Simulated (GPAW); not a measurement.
# Local fields in the response of Be₂C

Be₂C in the cubic space group Fm3̄m; a = 4.330 Å. The response was computed with PBE in GPAW, in the random-phase approximation with local fields, on a mesh of 14 × 14 × 14 k-points, with Lorentzian lines of 0.30 eV full width, widened afterwards by a Gaussian of 0.43 eV to dampen the ripples of the k-mesh.

The dashed curve comes from the same bands and matrix elements, but takes the inner field as uniform.

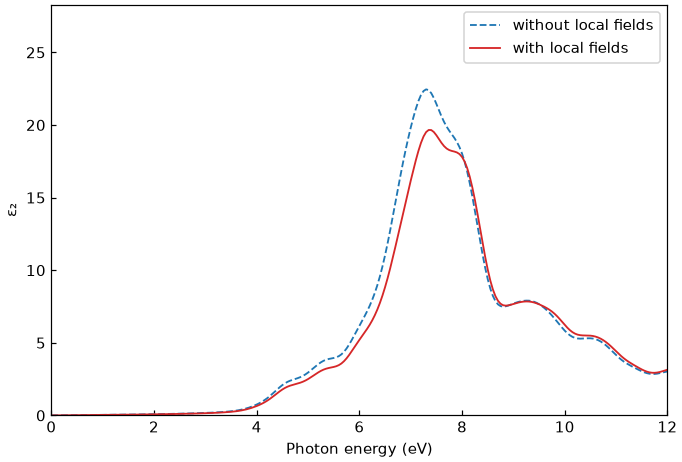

Local fields take the electrons' dielectric constant ε∞ from 7.09 to 6.65, a change of −6.2 %. Below 8.0 eV they shrink the area under ε₂ by 14 %; above it ε₂ grows, so strength moves to higher energies. The tallest peak of ε₂ stays near 7.4 eV while its height goes from 22.5 to 19.7.

Small bumps, above all near the onset, can be left over from the k-mesh. The attraction between electron and hole is left out; it would move strength to lower energies. The smallest gap of all, 1.16 eV on the mesh, is indirect; the weak absorption that sets in there needs phonons and is missing here. PBE as a rule gives too small gaps, so direct absorption probably starts at a higher energy in the real crystal.

Wall times in the study that this comes from, which may hold more runs than are used here (GPAW, PBE, Be2C, 3 atoms, cutoff 500 eV), all on 1 thread of Arm Neoverse V2, shared host:

| run | k-mesh | local-field cutoff | wall time |
| --- | --- | --- | --- |
| SCF | 9×9×9 | – | 3.6 s |
| states at fixed density | 14×14×14 | – | 19 s |
| dielectric function | 14×14×14 | 60 eV | 3.5 s |

Each time is that of one step. Some steps read the files of earlier runs, which need not all be listed here.
